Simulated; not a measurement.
**Geometry relaxation, with input and output: BiPbIO$_{2}$ (part 1 of 2)**

System: BiPbIO$_{2}$ (I4mm, 5 atoms in the cell).
Method: DFT, PBE, dispersion d3bj, plane waves, PAW, no spin polarisation.

The structure derives from a Materials Project entry.

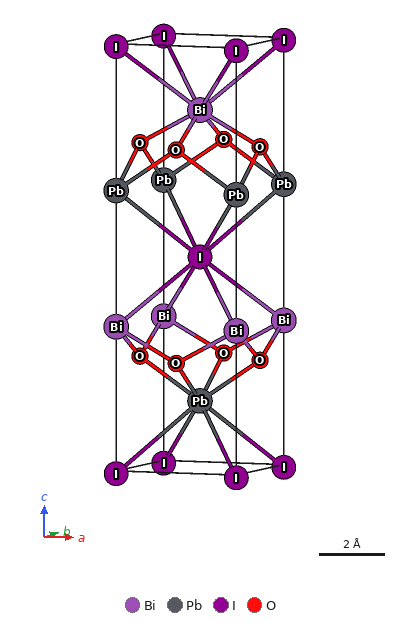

*The starting structure (ball-and-stick view of the cell 2 times as large as that of the calculation, set on its symmetry axes, seen at an oblique angle).*

## Input
```yaml
crystal:
  lattice:
    - [-1.9892263927, 1.9892263927, 6.6001424401]
    - [1.9892263927, -1.9892263927, 6.6001424401]
    - [1.9892263927, 1.9892263927, -6.6001424401]
  atoms:
    - { symbol: Bi, position: [0.3374412134, 0.3374412134, 0.0] }
    - { symbol: Pb, position: [0.6563919802, 0.6563919802, 0.0] }
    - { symbol: I, position: [0.9935148647, 0.9935148647, 0.0] }
    - { symbol: O, position: [0.756325471, 0.256325471, 0.5] }
    - { symbol: O, position: [0.256325471, 0.756325471, 0.5] }
basis:
  ecutwfc: 420
kpoints:
  mp_grid: { grid: [4, 4, 4] }
hamiltonian:
  xc: pbe
  dispersion: d3bj
scf:
  occupations: { method: fixed }
output:
  forces: true
  stress: true
  eigenvalues: true
relax:
  adjacent_minimum: "off"
  f_tol: 0.01
  max_steps: 30
  cell: { stress_tol: 0.1, fix: [volume] }
```

Launched with:
```bash
dft run input.yaml --threads 1 --pin off --max-ram 2560MiB --backend cpu --events-out ev --progress --plain --runs-dir out
```

## The program's output
```
basis.fft_grid_basis auto: the FFT boxes are laid along the combinations [[1, 0, 1], [0, 1, 1], [0, 0, 1]] of the cell's own vectors, 3.978, 3.978 and 7.175 Å long. The dense box has 27×27×48 points. Along the cell's own vectors, as sized, it would have 48×48×48, 3.16 times as many. Of the 8 symmetry operations that the crystal satisfies within crystal.symmetry.tolerance (time reversal apart; of a slab, those that keep its plane) the dense box along the cell's own vectors carries 8, and the one as laid loses 6 of those. basis.fft_grid_basis: typed keeps the cell's own vectors: state it where this run's energies or levels are differenced outside the engine with another run's, or held beside a run that keeps those vectors.
Engine: dft, aarch64-unknown-linux-gnu
Pseudopotentials: kind: paw
Pseudopotential: Bi, paw, valence charge 15, recommended cutoff 420 eV (normal), Bi.paw
Pseudopotential: Pb, paw, valence charge 14, recommended cutoff 420 eV (normal), Pb.paw
Pseudopotential: I, paw, valence charge 17, recommended cutoff 420 eV (normal), I.paw
Pseudopotential: O, paw, valence charge 6, recommended cutoff 420 eV (normal), O.paw
Functional definition: PBE
  parameter kappa = 0.804
  parameter beta = 0.06672455060314922
  exchange = pbe_x(kappa = kappa, mu = beta*pi^2/3)
  correlation = pbe_c(beta = beta)
Crystal: 5 atoms, lattice volume = 104.468 Å³
Basis set: ecut = 420 eV, 2027 PW (Γ), FFT grids on a1+a3, a2+a3, a3, exchange–correlation on 54×54×96 points (8 copies of the dense FFT grid, shifted against one another)
Bands: 35, of which v1, the nominal top of the filled ones, is band 29 counted from 1 (28 counted from 0)
Symmetry: 8 space group operations
Space group: I4mm (ITA 107), of the structure as read, at distance tolerance 4.7e-5 Å
k-points: 13 of 64 (time reversal used)
Non-local potential: Bi, projectors of the file, l = 0: 2, l = 1: 2, l = 2: 2, l = 3: 2
Non-local potential: Pb, projectors of the file, l = 0: 2, l = 1: 2, l = 2: 2, l = 3: 2
Non-local potential: I, projectors of the file, l = 0: 2, l = 1: 2, l = 2: 2, l = 3: 2
Non-local potential: O, projectors of the file, l = 0: 2, l = 1: 2, l = 2: 1
PAW form: soft (Blöchl's): semilocal exchange-correlation on the pseudo side does not see the compensation charge
PAW one-centre angular grid: Bi, 590 points (default); XC on 64 Gauss nodes
PAW one-centre angular grid: Pb, 590 points (default); XC on 64 Gauss nodes
PAW one-centre angular grid: I, 590 points (default); XC on 64 Gauss nodes
PAW one-centre angular grid: O, 110 points (default); XC on 64 Gauss nodes
Initial density: superposition of atomic densities (neutral atoms: chi_scale 0, normalization atom), corrected by the library's trained network
Initial wavefunctions: pseudopotential atomic-orbital guess
Functional: x = pbe(κ = 0.804, μ = 0.2195149727645171), c = pbe(β = 0.06672455060314922)
SCF iter   1: F=—  HF=-32952.563889 eV  |F-HF|=—  |Δ(HF+E_count)|=         —  Δρ=1.44e-3  dr2=1.19e-3  ethr=1.77e-3  ⟨swp⟩=5.2  Hψ=1772  notcnv=0  defer=47
preconditioner: auto → Resta (q_TF=auto, 2.473 Å⁻¹)  ε∞=3.4  [insulator: Δε(μ)=1.769 eV  Ē_g=16.255 eV  n_scr=32 (ndim 8)  ℏωp=25.2 eV  f_vac=0.003  ε∞_Penn≈3.4]
SCF iter   2: F=—  HF=-32952.564311 eV  |F-HF|=—  |Δ(HF+E_count)|=   4.21e-4  Δρ=7.95e-4  dr2=3.45e-4  ethr=2.05e-6  ⟨swp⟩=2.8  Hψ=1002  notcnv=0  defer=52
SCF iter   3: F=—  HF=-32952.564549 eV  |F-HF|=—  |Δ(HF+E_count)|=   2.38e-4  Δρ=3.10e-4  dr2=6.84e-5  ethr=5.95e-7  ⟨swp⟩=2.0  Hψ=836  notcnv=0  defer=52
SCF iter   4: F=—  HF=-32952.564593 eV  |F-HF|=—  |Δ(HF+E_count)|=   4.37e-5  Δρ=1.23e-4  dr2=1.71e-5  ethr=1.18e-7  ⟨swp⟩=2.0  Hψ=584  notcnv=0  defer=48
SCF iter   5: F=—  HF=-32952.564591 eV  |F-HF|=—  |Δ(HF+E_count)|=   1.81e-6  Δρ=6.02e-5  dr2=3.45e-6  ethr=2.94e-8  ⟨swp⟩=2.0  Hψ=810  notcnv=0  defer=47
SCF iter   6: F=—  HF=-32952.564592 eV  |F-HF|=—  |Δ(HF+E_count)|=   8.08e-7  Δρ=1.93e-5  dr2=3.95e-7  ethr=5.94e-9  ⟨swp⟩=2.0  Hψ=541  notcnv=0  defer=48
SCF iter   7: F=-32952.564592 eV  HF=-32952.564592 eV  |F-HF|=8.35e-9  |Δ(HF+E_count)|=   2.10e-7  Δρ=3.32e-6  dr2=1.63e-8  ethr=1.72e-10  ⟨swp⟩=12.7  Hψ=2693  notcnv=0
SCF 1 converged in 7 iterations: F = -32952.564592 eV  dr2 = 1.63e-8
  greatest PAW one-centre occupation: 0.999 electrons in one spin orbital (limit 2), on the I atom at site 2 (counted from 0), in its partial waves of l = 2
relax step   1: F+E_penalty+E_count = -32952.56459183 eV  Δ(F+E_penalty+E_count) = +0.000e0 eV  max|allowed force component| = 4.110e-1 eV/Å  Δτ_max = 0.0000 Å  P = +4.233 GPa  Ω = 104.468 Å³  fix = [volume]  reactions: volume +4.233 GPa  (7 SCF iters, dr2 threshold 1.00e-7 eV, accepted)
Basis set: ecut = 420 eV, 2041 PW (Γ), FFT grids on a1+a3, a2+a3, a3, exchange–correlation on 54×54×96 points (8 copies of the dense FFT grid, shifted against one another)
Initial density: handed on by an earlier stage of this run
Initial wavefunctions: those handed on with the density
iter 1 solved again at ethr=1.89e-5 eV; its pass at ethr=3.10e-3 eV (dr2=1.10e-2 eV) is discarded
SCF iter   1: F=—  HF=-32952.569948 eV  |F-HF|=—  |Δ(HF+E_count)|=         —  Δρ=3.77e-3  dr2=1.09e-2  ethr=1.89e-5  ⟨swp⟩=2.6  Hψ=2140  notcnv=0  defer=52
preconditioner: auto → Resta (q_TF=auto, 2.473 Å⁻¹)  ε∞=3.4  [insulator: Δε(μ)=1.646 eV  Ē_g=16.131 eV  n_scr=32 (ndim 8)  ℏωp=25.2 eV  f_vac=0.004  ε∞_Penn≈3.4]
SCF iter   2: F=—  HF=-32952.567670 eV  |F-HF|=—  |Δ(HF+E_count)|=   2.28e-3  Δρ=1.66e-3  dr2=3.33e-3  ethr=1.88e-5  ⟨swp⟩=2.2  Hψ=740  notcnv=0  defer=51
SCF iter   3: F=—  HF=-32952.567265 eV  |F-HF|=—  |Δ(HF+E_count)|=   4.04e-4  Δρ=1.29e-3  dr2=1.32e-3  ethr=5.74e-6  ⟨swp⟩=2.3  Hψ=605  notcnv=0  defer=51
SCF iter   4: F=—  HF=-32952.567089 eV  |F-HF|=—  |Δ(HF+E_count)|=   1.76e-4  Δρ=2.49e-4  dr2=6.66e-5  ethr=2.27e-6  ⟨swp⟩=2.0  Hψ=704  notcnv=0  defer=50
SCF iter   5: F=—  HF=-32952.567122 eV  |F-HF|=—  |Δ(HF+E_count)|=   3.27e-5  Δρ=5.72e-5  dr2=3.66e-6  ethr=1.15e-7  ⟨swp⟩=2.0  Hψ=591  notcnv=0  defer=50
SCF iter   6: F=-32952.567125 eV  HF=-32952.567125 eV  |F-HF|=1.65e-7  |Δ(HF+E_count)|=   3.12e-6  Δρ=1.34e-5  dr2=2.11e-7  ethr=8.62e-10  ⟨swp⟩=12.5  Hψ=2911  notcnv=0
SCF 2 converged in 6 iterations: F = -32952.567125 eV  dr2 = 2.11e-7
relax step   2: F+E_penalty+E_count = -32952.56712495 eV  Δ(F+E_penalty+E_count) = -2.533e-3 eV  max|allowed force component| = 4.079e-1 eV/Å  Δτ_max = 0.0506 Å  P = +2.422 GPa  Ω = 104.468 Å³  energy of the carried Pulay correction = +1.120e-16 eV  fix = [volume]  reactions: volume +2.422 GPa  (6 SCF iters, dr2 threshold 5.00e-7 eV, accepted)
iter 1 solved again at ethr=5.64e-6 eV; its pass at ethr=3.10e-3 eV (dr2=3.27e-3 eV) is discarded
SCF iter   1: F=—  HF=-32952.577497 eV  |F-HF|=—  |Δ(HF+E_count)|=         —  Δρ=1.97e-3  dr2=3.08e-3  ethr=5.64e-6  ⟨swp⟩=2.5  Hψ=1885  notcnv=0  defer=52
preconditioner: auto → Resta (q_TF=auto, 2.473 Å⁻¹)  ε∞=3.4  [insulator: Δε(μ)=1.662 eV  Ē_g=16.193 eV  n_scr=32 (ndim 8)  ℏωp=25.2 eV  f_vac=0.002  ε∞_Penn≈3.4]
SCF iter   2: F=—  HF=-32952.576810 eV  |F-HF|=—  |Δ(HF+E_count)|=   6.87e-4  Δρ=8.65e-4  dr2=7.32e-4  ethr=5.31e-6  ⟨swp⟩=2.0  Hψ=770  notcnv=0  defer=52
SCF iter   3: F=—  HF=-32952.576723 eV  |F-HF|=—  |Δ(HF+E_count)|=   8.68e-5  Δρ=6.18e-4  dr2=3.10e-4  ethr=1.26e-6  ⟨swp⟩=2.2  Hψ=735  notcnv=0  defer=51
SCF iter   4: F=—  HF=-32952.576680 eV  |F-HF|=—  |Δ(HF+E_count)|=   4.29e-5  Δρ=1.39e-4  dr2=2.44e-5  ethr=5.34e-7  ⟨swp⟩=2.0  Hψ=683  notcnv=0  defer=51
SCF iter   5: F=—  HF=-32952.576684 eV  |F-HF|=—  |Δ(HF+E_count)|=   3.68e-6  Δρ=3.21e-5  dr2=1.13e-6  ethr=4.21e-8  ⟨swp⟩=2.0  Hψ=563  notcnv=0  defer=50
SCF iter   6: F=-32952.576685 eV  HF=-32952.576685 eV  |F-HF|=3.21e-8  |Δ(HF+E_count)|=   8.09e-7  Δρ=6.44e-6  dr2=4.40e-8  ethr=8.62e-10  ⟨swp⟩=11.7  Hψ=2833  notcnv=0
SCF 3 converged in 6 iterations: F = -32952.576685 eV  dr2 = 4.40e-8
relax step   3: F+E_penalty+E_count = -32952.57668473 eV  Δ(F+E_penalty+E_count) = -9.560e-3 eV  max|allowed force component| = 2.199e-2 eV/Å  Δτ_max = 0.0221 Å  P = +3.066 GPa  Ω = 104.468 Å³  energy of the carried Pulay correction = -2.800e-17 eV  fix = [volume]  reactions: volume +3.066 GPa  (6 SCF iters, dr2 threshold 5.00e-7 eV, accepted)
iter 1 solved again at ethr=3.92e-8 eV; its pass at ethr=3.10e-3 eV (dr2=2.27e-5 eV) is discarded
SCF iter   1: F=—  HF=-32952.576753 eV  |F-HF|=—  |Δ(HF+E_count)|=         —  Δρ=1.37e-4  dr2=1.97e-5  ethr=3.92e-8  ⟨swp⟩=3.8  Hψ=2188  notcnv=0  defer=49
preconditioner: auto → Resta (q_TF=auto, 2.473 Å⁻¹)  ε∞=3.4  [insulator: Δε(μ)=1.645 eV  Ē_g=16.188 eV  n_scr=32 (ndim 8)  ℏωp=25.2 eV  f_vac=0.002  ε∞_Penn≈3.4]
SCF iter   2: F=—  HF=-32952.576743 eV  |F-HF|=—  |Δ(HF+E_count)|=   1.02e-5  Δρ=6.22e-5  dr2=3.40e-6  ethr=3.40e-8  ⟨swp⟩=2.0  Hψ=656  notcnv=0  defer=49
SCF iter   3: F=—  HF=-32952.576743 eV  |F-HF|=—  |Δ(HF+E_count)|=   2.66e-8  Δρ=3.23e-5  dr2=9.65e-7  ethr=5.86e-9  ⟨swp⟩=2.1  Hψ=741  notcnv=0  defer=49
SCF iter   4: F=—  HF=-32952.576743 eV  |F-HF|=—  |Δ(HF+E_count)|=   3.80e-8  Δρ=1.24e-5  dr2=1.93e-7  ethr=1.66e-9  ⟨swp⟩=2.0  Hψ=678  notcnv=0  defer=49
SCF iter   5: F=-32952.576743 eV  HF=-32952.576743 eV  |F-HF|=4.28e-9  |Δ(HF+E_count)|=   2.71e-8  Δρ=3.22e-6  dr2=1.45e-8  ethr=5.21e-11  ⟨swp⟩=9.2  Hψ=2747  notcnv=0
SCF 4 converged in 5 iterations: F = -32952.576743 eV  dr2 = 1.45e-8
relax step   4: F+E_penalty+E_count = -32952.57674321 eV  Δ(F+E_penalty+E_count) = -5.848e-5 eV  max|allowed force component| = 3.960e-3 eV/Å  Δτ_max = 0.0014 Å  P = +3.074 GPa  Ω = 104.468 Å³  energy of the carried Pulay correction = +1.120e-16 eV  fix = [volume]  reactions: volume +3.074 GPa  (5 SCF iters, dr2 threshold 3.02e-8 eV, accepted)
Initial wavefunctions: pseudopotential atomic-orbital guess (no wavefunctions were taken with the density)
iter 1 solved again at ethr=1.08e-7 eV; its pass at ethr=3.10e-3 eV (dr2=6.24e-5 eV) is discarded
SCF iter   1: F=—  HF=-32952.576564 eV  |F-HF|=—  |Δ(HF+E_count)|=         —  Δρ=2.00e-4  dr2=1.16e-6  ethr=1.08e-7  ⟨swp⟩=3.4  Hψ=3096  notcnv=0  defer=52
preconditioner: auto → Resta (q_TF=auto, 2.473 Å⁻¹)  ε∞=3.4  [insulator: Δε(μ)=1.645 eV  Ē_g=16.189 eV  n_scr=32 (ndim 8)  ℏωp=25.2 eV  f_vac=0.002  ε∞_Penn≈3.4]
SCF iter   2: F=—  HF=-32952.576942 eV  |F-HF|=—  |Δ(HF+E_count)|=   3.79e-4  Δρ=1.01e-4  dr2=3.06e-7  ethr=2.00e-9  ⟨swp⟩=2.0  Hψ=806  notcnv=0  defer=51
SCF iter   3: F=—  HF=-32952.577075 eV  |F-HF|=—  |Δ(HF+E_count)|=   1.32e-4  Δρ=1.05e-5  dr2=1.04e-7  ethr=5.27e-10  ⟨swp⟩=2.0  Hψ=680  notcnv=0  defer=51
SCF iter   4: F=—  HF=-32952.577075 eV  |F-HF|=—  |Δ(HF+E_count)|=   7.08e-8  Δρ=1.22e-6  dr2=9.22e-10  ethr=1.79e-10  ⟨swp⟩=2.0  Hψ=546  notcnv=0  defer=51
SCF iter   5: F=—  HF=-32952.577075 eV  |F-HF|=—  |Δ(HF+E_count)|=   1.02e-9  Δρ=4.94e-7  dr2=2.11e-10  ethr=1.00e-12  ⟨swp⟩=12.8  Hψ=2794  notcnv=0
SCF iter   6: F=-32952.577075 eV  HF=-32952.577075 eV  |F-HF|=7.28e-12  |Δ(HF+E_count)|=  6.33e-10  Δρ=1.11e-7  dr2=1.02e-11  ethr=1.00e-12  ⟨swp⟩=4.1  Hψ=1537  notcnv=0
SCF 5 converged in 6 iterations: F = -32952.577075 eV  dr2 = 1.02e-11
relax step   5: F+E_penalty+E_count = -32952.57707460 eV  Δ(F+E_penalty+E_count) = -3.314e-4 eV  max|allowed force component| = 3.915e-3 eV/Å  Δτ_max = 0.0000 Å  P = +3.073 GPa  Ω = 104.468 Å³  fix = [volume]  reactions: volume +3.073 GPa  stress off target by 4.61e-2 GPa on what of the cell is left free  SCF on the basis re-selected at this cell (its energy is not comparable with the rows above)  (6 SCF iters)
```

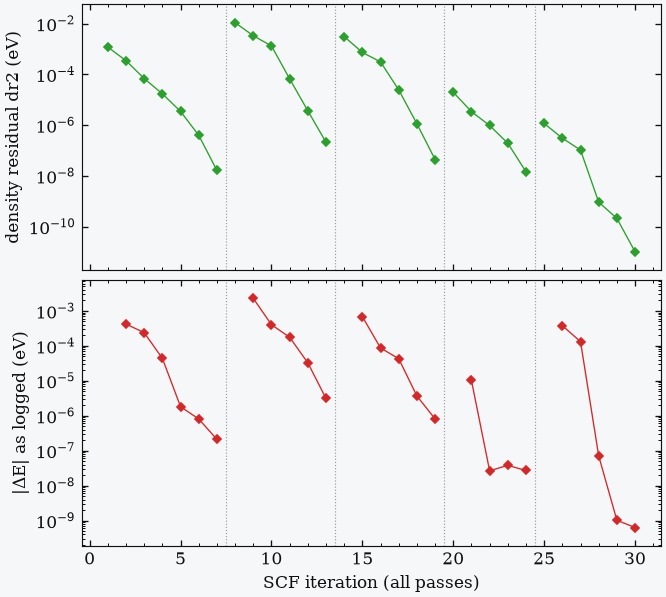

*Convergence of the self-consistent field: density residual dr2 and size of the energy change against the SCF iteration. The dotted lines part the SCF passes of the relaxation: geometry steps, rejected trials and re-solves on a re-selected basis.*

The 5 passes take 5 to 7 iterations each, 30 in all.

Time and hardware: the PBE+D3(BJ) fixed-volume relaxation behind this (5 atoms in its input) needed 32 s of wall time on one thread of Arm Neoverse V1, with a peak memory of 0.37 GiB. The host was shared with other jobs. The program was a development build.
